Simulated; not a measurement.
# Preparing Cu2O (Pn-3m) as a host crystal, part 2 of 2

Before any defect goes in: Cu2O (Pn-3m) at rest, and how it screens a charge.

Plane-wave PAW DFT, PBEsol; relaxation of the host's cell and atoms; PAW set soft_1 (the session's first sound run).

So far, mean electronic dielectric tensor: step 3 (dielectric tensors of the host) 9.75.

## Step 5: Self-consistent run

This step: plane-wave PAW DFT, PBEsol; single point of the defect-free supercell, a test of its k-points; PAW set soft_1.

System of this step: Cu2O (Pn-3m). The cell holds 96 atoms: 64 Cu and 32 O. Cell: a = 11.942 Å, b = 11.942 Å, c = 11.942 Å, α = 60.0°, β = 60.0°, γ = 60.0°.

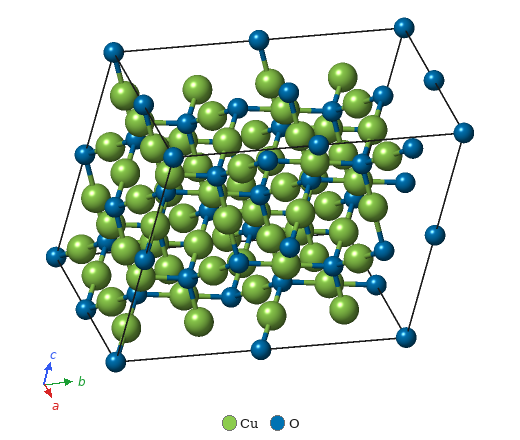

The cell of this step (copper green, oxygen blue). Bonds to atoms that aren't drawn are left out. Some periodic images of atoms are drawn too.

The input, pristine.sampling/input.yaml:

```yaml
crystal:
  lattice:
    - [0.0, 8.4442445951, 8.4442445951]
    - [8.4442445951, 0.0, 8.4442445951]
    - [8.4442445951, 8.4442445951, 0.0]
  atoms:
    - { symbol: Cu, position: [0.0625, 0.0625, 0.0625] }
    - { symbol: Cu, position: [0.3125, 0.3125, 0.3125] }
    - { symbol: Cu, position: [0.0625, 0.0625, 0.3125] }
    - { symbol: Cu, position: [0.3125, 0.3125, 0.0625] }
    - { symbol: Cu, position: [0.0625, 0.3125, 0.0625] }
    - { symbol: Cu, position: [0.3125, 0.0625, 0.3125] }
    - { symbol: Cu, position: [0.0625, 0.3125, 0.3125] }
    - { symbol: Cu, position: [0.3125, 0.0625, 0.0625] }
    - { symbol: O, position: [0.0, 0.0, 0.0] }
    - { symbol: O, position: [0.25, 0.25, 0.25] }
    - { symbol: O, position: [0.125, 0.125, 0.125] }
    - { symbol: O, position: [0.375, 0.375, 0.375] }
    - { symbol: Cu, position: [0.0625, 0.0625, 0.5625] }
    - { symbol: Cu, position: [0.3125, 0.3125, 0.8125] }
    - { symbol: Cu, position: [0.0625, 0.0625, 0.8125] }
    - { symbol: Cu, position: [0.3125, 0.3125, 0.5625] }
    - { symbol: Cu, position: [0.0625, 0.3125, 0.5625] }
    - { symbol: Cu, position: [0.3125, 0.0625, 0.8125] }
    - { symbol: Cu, position: [0.0625, 0.3125, 0.8125] }
    - { symbol: Cu, position: [0.3125, 0.0625, 0.5625] }
    - { symbol: O, position: [0.0, 0.0, 0.5] }
    - { symbol: O, position: [0.25, 0.25, 0.75] }
    - { symbol: O, position: [0.125, 0.125, 0.625] }
    - { symbol: O, position: [0.375, 0.375, 0.875] }
    - { symbol: Cu, position: [0.0625, 0.5625, 0.0625] }
    - { symbol: Cu, position: [0.3125, 0.8125, 0.3125] }
    - { symbol: Cu, position: [0.0625, 0.5625, 0.3125] }
    - { symbol: Cu, position: [0.3125, 0.8125, 0.0625] }
    - { symbol: Cu, position: [0.0625, 0.8125, 0.0625] }
    - { symbol: Cu, position: [0.3125, 0.5625, 0.3125] }
[... 60 atom lines left out ...]
    - { symbol: Cu, position: [0.5625, 0.8125, 0.8125] }
    - { symbol: Cu, position: [0.8125, 0.5625, 0.5625] }
    - { symbol: O, position: [0.5, 0.5, 0.5] }
    - { symbol: O, position: [0.75, 0.75, 0.75] }
    - { symbol: O, position: [0.625, 0.625, 0.625] }
    - { symbol: O, position: [0.875, 0.875, 0.875] }
basis:
  ecutwfc: 420
  xc_grid: 2
hamiltonian:
  xc: pbesol
  pseudopotentials: { kind: paw, paw: { folder: soft_1 }, xc_functional: pbe }
kpoints:
  mp_grid: { grid: [1, 1, 1], shift: [0.25, 0.25, 0.25] }
scf:
  occupations: { method: fermi_dirac, width: 0.01 }
  max_iter: 80
```

Command:

```
> dft run input.yaml --threads 32 --pin off --max-ram 56524MiB --backend cuda --events-out ev --progress --plain --runs-dir out --max-vram 78GiB
```

Numbers of over 12 decimals in the logs are rounded to 6 here.

What it wrote:

```text
[...]
GPU FFT provider: cuFFT
GPU libraries: cuBLAS 13.8.1, cuFFT 12.4.0, cuSOLVER 12.3.2
[...]
Crystal: 96 atoms, lattice volume = 1204.238 Å³
Basis set: ecut = 420 eV, 23505 PW (Γ), exchange–correlation on 160×160×160 points (8 copies of the dense FFT grid, shifted against one another)
Bands: 800, of which v1, the nominal top of the filled ones, is band 704 counted from 1 (703 counted from 0)
Symmetry: 192 space group operations
k-points: 1
[...]
GPU buffer pool allocated for 512000 grid points (all kernels)
[...]
SCF iter   1: F=—  HF=-439587.895896 eV  |F-HF|=—  |Δ(HF+E_count)|=         —  Δρ=8.82e-2  dr2=4.92e1  ethr=3.10e-3  ⟨swp⟩=4.0  Hψ=2343  notcnv=0  defer=2
[...]
SCF iter  10: F=-439583.298599 eV  HF=-439583.298599 eV  |F-HF|=9.63e-8  |Δ(HF+E_count)|=   1.52e-6  Δρ=6.00e-6  dr2=3.80e-7  ethr=7.10e-11  ⟨swp⟩=3.0  Hψ=1511  notcnv=0
SCF 1 converged in 10 iterations: F = -439583.298599 eV  dr2 = 3.80e-7
[...]
SCF converged after 10 iterations
Free energy (F): -439583.298599 eV
[...]
Internal energy: -439583.298599 eV  (E = F + TS)
E sigma→0 (E₀):  -439583.298599 eV
Fermi energy:    11.341732 eV
[...]
```

Wall time 1.7 s (1 × NVIDIA GB200 with 32 threads of Arm Neoverse V2, shared host); peak memory 1.3 GiB; 4.2 s of CPU time.

Numbers from this step:

```yaml
energy_over_dense_mesh: 0.002902 eV/atom
```

## Step 6: Defect free supercell relaxed from its symmetric sites

This cell, the one that will hold the defects, is built from the relaxed host. Its coarser k-points can move the atoms a little, so it is relaxed from the symmetric sites, as the reference for the test of stability.

This step: plane-wave PAW DFT, PBEsol; relaxation of the defect-free supercell from its symmetric sites; PAW set soft_1.

pristine.symmetric/input.yaml, as its differences from pristine.sampling/input.yaml of step 5:

```diff
@@ -54 +54,12 @@
   max_iter: 80
+output:
+  forces: true
+relax:
+  f_tol: 0.01
+  max_steps: 60
+  escape_saddle: false
+checkpoint:
+  write: "../pristine.symmetric.run"
+  compress: false
+  write_wavefunctions: false
+  write_every: 100000
```

What it wrote:

```text
[...]
Crystal: 96 atoms, lattice volume = 1204.238 Å³
Basis set: ecut = 420 eV, 23505 PW (Γ), exchange–correlation on 160×160×160 points (8 copies of the dense FFT grid, shifted against one another)
Bands: 845, of which v1, the nominal top of the filled ones, is band 704 counted from 1 (703 counted from 0)
Symmetry: 192 space group operations
k-points: 1
[...]
SCF iter   1: F=—  HF=-439587.897108 eV  |F-HF|=—  |Δ(HF+E_count)|=         —  Δρ=8.82e-2  dr2=4.92e1  ethr=3.10e-3  ⟨swp⟩=4.0  Hψ=2512  notcnv=0  defer=5
[...]
SCF iter   2: F=—  HF=-439583.778339 eV  |F-HF|=—  |Δ(HF+E_count)|=    4.12e0  Δρ=3.24e-2  dr2=7.08e0  ethr=3.10e-3  ⟨swp⟩=2.0  Hψ=1197  notcnv=0  defer=137
[...]
SCF iter   9: F=-439583.298599 eV  HF=-439583.298598 eV  |F-HF|=2.45e-7  |Δ(HF+E_count)|=   3.76e-5  Δρ=1.57e-5  dr2=1.94e-6  ethr=1.78e-10  ⟨swp⟩=3.0  Hψ=2715  notcnv=0
SCF 1 converged in 9 iterations: F = -439583.298599 eV  dr2 = 1.94e-6
[...]
relax step   1: F+E_penalty+E_count = -439583.29859857 eV  Δ(F+E_penalty+E_count) = +0.000e0 eV  max|allowed force component| = 1.034e-2 eV/Å  Δτ_max = 0.0000 Å  (9 SCF iters, dr2 threshold 2.50e-6 eV, accepted)
[...]
iter 1 solved again at ethr=3.18e-9 eV; its pass at ethr=3.10e-3 eV (dr2=4.48e-5 eV) is discarded
[...]
SCF iter   5: F=—  HF=-439583.298749 eV  |F-HF|=—  |Δ(HF+E_count)|=   1.15e-7  Δρ=7.10e-6  dr2=3.29e-7  ethr=7.10e-12  ⟨swp⟩=3.0  Hψ=2257  notcnv=0
[...]
SCF 2 converged in 6 iterations: F = -439583.298748 eV  dr2 = 8.27e-8
relax step   2: F+E_penalty+E_count = -439583.29874849 eV  Δ(F+E_penalty+E_count) = -1.499e-4 eV  max|allowed force component| = 7.432e-3 eV/Å  Δτ_max = 0.0003 Å  (6 SCF iters, accepted)
SCF converged after 6 iterations
[...]
- { symbol: O, position: [-1.0386708945459011e-5, 0.499990, -1.0386708945459011e-5] }
    - { symbol: O, position: [0.249990, 0.749990, 0.249990] }
    - { symbol: O, position: [0.125010, 0.625010, 0.125010] }
    - { symbol: O, position: [0.375010, 0.875010, 0.375010] }
    - { symbol: Cu, position: [0.0625, 0.5625, 0.5625] }
    - { symbol: Cu, position: [0.312500, 0.812500, 0.8125] }
    - { symbol: Cu, position: [0.062500, 0.5625, 0.812500] }
    - { symbol: Cu, position: [0.312500, 0.8125, 0.562500] }
    - { symbol: Cu, position: [0.062500, 0.812500, 0.5625] }
    - { symbol: Cu, position: [0.312500, 0.562500, 0.8125] }
    - { symbol: Cu, position: [0.0625, 0.812500, 0.812500] }
    - { symbol: Cu, position: [0.312500, 0.5625, 0.5625] }
    - { symbol: O, position: [-1.0386708945486767e-5, 0.499990, 0.499990] }
    - { symbol: O, position: [0.249990, 0.749990, 0.749990] }
    - { symbol: O, position: [0.125010, 0.625010, 0.625010] }
    - { symbol: O, position: [0.375010, 0.875010, 0.875010] }
    - { symbol: Cu, position: [0.5625, 0.0625, 0.0625] }
    - { symbol: Cu, position: [0.8125, 0.3125, 0.3125] }
    - { symbol: Cu, position: [0.5625, 0.062500, 0.3125] }
    - { symbol: Cu, position: [0.8125, 0.312500, 0.0625] }
    - { symbol: Cu, position: [0.5625, 0.312500, 0.062500] }
    - { symbol: Cu, position: [0.8125, 0.062500, 0.312500] }
    - { symbol: Cu, position: [0.562500, 0.3125, 0.312500] }
    - { symbol: Cu, position: [0.812500, 0.0625, 0.0625] }
    - { symbol: O, position: [0.499990, -1.0386708945459011e-5, -1.0386708945459011e-5] }
    - { symbol: O, position: [0.749990, 0.249990, 0.249990] }
    - { symbol: O, position: [0.625010, 0.125010, 0.125010] }
    - { symbol: O, position: [0.875010, 0.375010, 0.375010] }
    - { symbol: Cu, position: [0.5625, 0.0625, 0.5625] }
    - { symbol: Cu, position: [0.812500, 0.312500, 0.8125] }
    - { symbol: Cu, position: [0.5625, 0.062500, 0.812500] }
    - { symbol: Cu, position: [0.8125, 0.312500, 0.562500] }
    - { symbol: Cu, position: [0.5625, 0.312500, 0.5625] }
    - { symbol: Cu, position: [0.812500, 0.0625, 0.812500] }
    - { symbol: Cu, position: [0.562500, 0.312500, 0.8125] }
    - { symbol: Cu, position: [0.812500, 0.062500, 0.5625] }
    - { symbol: O, position: [0.499990, -1.0386708945486767e-5, 0.499990] }
    - { symbol: O, position: [0.749990, 0.249990, 0.749990] }
    - { symbol: O, position: [0.625010, 0.125010, 0.625010] }
    - { symbol: O, position: [0.875010, 0.375010, 0.875010] }
    - { symbol: Cu, position: [0.5625, 0.5625, 0.0625] }
    - { symbol: Cu, position: [0.812500, 0.812500, 0.312500] }
    - { symbol: Cu, position: [0.5625, 0.5625, 0.312500] }
    - { symbol: Cu, position: [0.812500, 0.812500, 0.0625] }
    - { symbol: Cu, position: [0.5625, 0.812500, 0.062500] }
    - { symbol: Cu, position: [0.8125, 0.562500, 0.312500] }
    - { symbol: Cu, position: [0.562500, 0.8125, 0.312500] }
    - { symbol: Cu, position: [0.812500, 0.5625, 0.062500] }
    - { symbol: O, position: [0.499990, 0.499990, -1.0386708945486767e-5] }
    - { symbol: O, position: [0.749990, 0.749990, 0.249990] }
    - { symbol: O, position: [0.625010, 0.625010, 0.125010] }
    - { symbol: O, position: [0.875010, 0.875010, 0.375010] }
    - { symbol: Cu, position: [0.5625, 0.5625, 0.5625] }
    - { symbol: Cu, position: [0.812500, 0.812500, 0.812500] }
    - { symbol: Cu, position: [0.5625, 0.5625, 0.812500] }
    - { symbol: Cu, position: [0.812500, 0.812500, 0.562500] }
    - { symbol: Cu, position: [0.5625, 0.812500, 0.562500] }
    - { symbol: Cu, position: [0.812500, 0.562500, 0.812500] }
    - { symbol: Cu, position: [0.562500, 0.812500, 0.812500] }
    - { symbol: Cu, position: [0.812500, 0.5625, 0.562500] }
    - { symbol: O, position: [0.499990, 0.499990, 0.499990] }
    - { symbol: O, position: [0.749990, 0.749990, 0.749990] }
    - { symbol: O, position: [0.625010, 0.625010, 0.625010] }
    - { symbol: O, position: [0.875010, 0.875010, 0.875010] }
```

The job ended after 2.2 s (1 × NVIDIA GB200 with 32 threads; peak memory 1.4 GiB; 7.1 s of CPU time).

Hardly anything moved in the relaxation; the energy changed by under 0.2 meV an atom.

## Step 7: Defect free supercell relaxed from displaced atoms

This step: plane-wave PAW DFT, PBEsol; relaxation of the defect-free supercell from random displacements, a test of the host's stability; PAW set soft_1.

pristine.rattled/input.yaml, as its differences from pristine.symmetric/input.yaml of step 6:

```diff
@@ -58,6 +58,6 @@
   f_tol: 0.01
-  max_steps: 60
-  escape_saddle: false
+  max_steps: 120
+  random_displacement: { amplitude: 0.08, seed: 7603 }
 checkpoint:
-  write: "../pristine.symmetric.run"
+  write: "../pristine.rattled.run"
   compress: false
```

What it wrote:

```text
[...]
Crystal: 96 atoms, lattice volume = 1204.238 Å³
Basis set: ecut = 420 eV, 23505 PW (Γ), exchange–correlation on 160×160×160 points (8 copies of the dense FFT grid, shifted against one another)
Bands: 845, of which v1, the nominal top of the filled ones, is band 704 counted from 1 (703 counted from 0)
Symmetry: 1 space group operations
k-points: 1
[...]
SCF iter   1: F=—  HF=-439583.657870 eV  |F-HF|=—  |Δ(HF+E_count)|=         —  Δρ=8.92e-2  dr2=5.15e1  ethr=3.10e-3  ⟨swp⟩=4.0  Hψ=2492  notcnv=0  defer=20
[...]
SCF iter   2: F=—  HF=-439579.498638 eV  |F-HF|=—  |Δ(HF+E_count)|=    4.16e0  Δρ=3.23e-2  dr2=7.39e0  ethr=3.10e-3  ⟨swp⟩=3.0  Hψ=1402  notcnv=0  defer=137
[...]
SCF iter  11: F=-439578.901066 eV  HF=-439578.901068 eV  |F-HF|=1.63e-6  |Δ(HF+E_count)|=   1.58e-6  Δρ=8.59e-6  dr2=1.97e-6  ethr=1.78e-10  ⟨swp⟩=2.0  Hψ=2939  notcnv=0
SCF 1 converged in 11 iterations: F = -439578.901066 eV  dr2 = 1.97e-6
[...]
relax step   1: F+E_penalty+E_count = -439578.90106592 eV  Δ(F+E_penalty+E_count) = +0.000e0 eV  max|allowed force component| = 2.789e0 eV/Å  Δτ_max = 0.0000 Å  (11 SCF iters, dr2 threshold 2.50e-6 eV, accepted)
[...]
relax step   2: F+E_penalty+E_count = -439581.21775118 eV  Δ(F+E_penalty+E_count) = -2.317e0 eV  max|allowed force component| = 1.826e0 eV/Å  Δτ_max = 0.0407 Å  (8 SCF iters, dr2 threshold 1.00e-4 eV, accepted)
relax step   3: F+E_penalty+E_count = -439583.29591155 eV  Δ(F+E_penalty+E_count) = -2.078e0 eV  max|allowed force component| = 3.256e-2 eV/Å  Δτ_max = 0.0804 Å  (11 SCF iters, dr2 threshold 1.00e-4 eV, accepted)
relax step   4: F+E_penalty+E_count = -439583.29593381 eV  Δ(F+E_penalty+E_count) = -2.226e-5 eV  max|allowed force component| = 3.298e-2 eV/Å  Δτ_max = 0.0000 Å  (7 SCF iters, accepted)
relax step   5: F+E_penalty+E_count = -439583.29727075 eV  Δ(F+E_penalty+E_count) = -1.337e-3 eV  max|allowed force component| = 1.518e-2 eV/Å  Δτ_max = 0.0039 Å  (11 SCF iters, accepted)
[...]
SCF 6 converged in 12 iterations: F = -439583.298807 eV  dr2 = 6.27e-9
[...]
relax step   6: F+E_penalty+E_count = -439583.29880746 eV  Δ(F+E_penalty+E_count) = -1.537e-3 eV  max|allowed force component| = 6.445e-3 eV/Å  Δτ_max = 0.0112 Å  (12 SCF iters, accepted)
SCF converged after 12 iterations
[...]
- { symbol: Cu, position: [0.312845, 0.811846, 0.562213] }
    - { symbol: Cu, position: [0.062651, 0.812025, 0.562133] }
    - { symbol: Cu, position: [0.312580, 0.561869, 0.812141] }
    - { symbol: Cu, position: [0.062734, 0.811836, 0.812195] }
    - { symbol: Cu, position: [0.312829, 0.561715, 0.562157] }
    - { symbol: O, position: [0.000153, 0.498912, 0.500090] }
    - { symbol: O, position: [0.250190, 0.749309, 0.749675] }
    - { symbol: O, position: [0.125353, 0.624560, 0.624510] }
    - { symbol: O, position: [0.375254, 0.873708, 0.875453] }
    - { symbol: Cu, position: [0.562709, 0.061816, 0.062280] }
    - { symbol: Cu, position: [0.812689, 0.311443, 0.312440] }
    - { symbol: Cu, position: [0.562839, 0.061789, 0.312025] }
    - { symbol: Cu, position: [0.812954, 0.311807, 0.062116] }
    - { symbol: Cu, position: [0.562694, 0.312026, 0.062125] }
    - { symbol: Cu, position: [0.812535, 0.061760, 0.312103] }
    - { symbol: Cu, position: [0.562656, 0.311810, 0.312161] }
    - { symbol: Cu, position: [0.812754, 0.061759, 0.062184] }
    - { symbol: O, position: [0.500139, -0.000996, 4.4685498049062966e-5] }
    - { symbol: O, position: [0.750153, 0.249213, 0.249580] }
    - { symbol: O, position: [0.625281, 0.124573, 0.124571] }
    - { symbol: O, position: [0.875167, 0.373654, 0.375385] }
    - { symbol: Cu, position: [0.562741, 0.061466, 0.562331] }
    - { symbol: Cu, position: [0.812844, 0.311760, 0.812481] }
    - { symbol: Cu, position: [0.562554, 0.061413, 0.812609] }
    - { symbol: Cu, position: [0.812549, 0.311380, 0.562852] }
    - { symbol: Cu, position: [0.562627, 0.311398, 0.562518] }
    - { symbol: Cu, position: [0.812608, 0.061721, 0.812553] }
    - { symbol: Cu, position: [0.562504, 0.311847, 0.812453] }
    - { symbol: Cu, position: [0.812478, 0.061662, 0.562551] }
    - { symbol: O, position: [0.500479, -0.001049, 0.499486] }
    - { symbol: O, position: [0.749987, 0.249164, 0.750313] }
    - { symbol: O, position: [0.625014, 0.123975, 0.625171] }
    - { symbol: O, position: [0.875735, 0.374324, 0.874652] }
    - { symbol: Cu, position: [0.562704, 0.561759, 0.062517] }
    - { symbol: Cu, position: [0.812706, 0.811406, 0.312249] }
    - { symbol: Cu, position: [0.562942, 0.561417, 0.312422] }
    - { symbol: Cu, position: [0.812927, 0.811398, 0.062234] }
    - { symbol: Cu, position: [0.562815, 0.811551, 0.062593] }
    - { symbol: Cu, position: [0.812866, 0.561121, 0.312519] }
    - { symbol: Cu, position: [0.562973, 0.811446, 0.312210] }
    - { symbol: Cu, position: [0.812965, 0.561577, 0.062169] }
    - { symbol: O, position: [0.500081, 0.499472, -0.000190] }
    - { symbol: O, position: [0.750448, 0.748590, 0.249703] }
    - { symbol: O, position: [0.625492, 0.624103, 0.125000] }
    - { symbol: O, position: [0.874912, 0.874304, 0.374770] }
    - { symbol: Cu, position: [0.562717, 0.561421, 0.562433] }
    - { symbol: Cu, position: [0.812718, 0.811756, 0.812222] }
    - { symbol: Cu, position: [0.562605, 0.561864, 0.812349] }
    - { symbol: Cu, position: [0.812578, 0.811775, 0.562231] }
    - { symbol: Cu, position: [0.562820, 0.811513, 0.562170] }
    - { symbol: Cu, position: [0.813016, 0.561765, 0.812104] }
    - { symbol: Cu, position: [0.562723, 0.811456, 0.812574] }
    - { symbol: Cu, position: [0.812685, 0.561479, 0.562559] }
    - { symbol: O, position: [0.500297, 0.498823, 0.499842] }
    - { symbol: O, position: [0.750189, 0.749204, 0.749682] }
    - { symbol: O, position: [0.625216, 0.624074, 0.624887] }
    - { symbol: O, position: [0.875279, 0.874277, 0.874761] }
```

Elapsed: 7.2 s, on 1 × NVIDIA GB200 with 32 threads; peak memory 1.4 GiB; 21 s of CPU time.

The steps of the relaxation:

```tsv
step	energy less that of the first step (eV)	largest force component (eV/Å)
1	0.0000	2.7892
2	-2.3167	1.8255
3	-4.3948	0.0326
4	-4.3949	0.0330
5	-4.3962	0.0152
6	-4.3977	0.0064
```

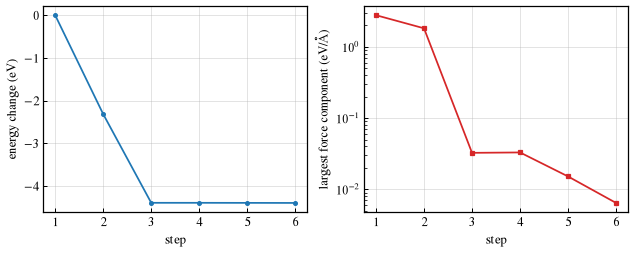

Energy and largest force along the relaxation.

The relaxation ends 46 meV an atom lower than the displaced start, with a largest force component of 0.0064 eV/Å.

## Step 8: Outcome

| Property | Result |
| --- | --- |
| primitive cell vectors, lengths | 4.222, 4.222, 4.222 Å |
| electronic dielectric constant | 9.75 |
| static dielectric constant | 10.68 |
| gap on the k-mesh of the response run (PBEsol) | 0.56 eV |
| supercell relaxed in its symmetry less the displaced and relaxed one | 0.000 eV |
| energy an atom at one point at (¼, ¼, ¼) less that on the dense mesh | 0.003 eV |

In words: Step 7: The energy fell by 4.398 eV from the randomly displaced start; against the sites as typed, O22 ends farthest off, by 0.01 Å, once the mean shift is taken out. The displaced cell ends within 0.01 eV of the symmetric one relaxed in its symmetry, so no lower structure shows in this supercell. The k-mesh can miss the band edges, so this gap is an upper bound at this level. All at zero temperature.

[Logs are printed without paths, hosts, clocks, repeated set-up lines and the standing remarks that a program may print on its own settings, such as how far it seeks lower states.]

[Hosts, paths, dates, database ids (printed as entryN), source tags and the programs' standing remarks are cut or masked in the printed files.]

[Runs of the host that timed out are not shown.]

[For some hosts the program warned that the k-mesh of the response run may be too coarse for force constants and the static dielectric constant; such warnings are not always shown.]

[The program warned that the k-mesh of a response run behind this text may be too coarse: force constants, and the static dielectric constant and all else formed from them, are not shown converged.]
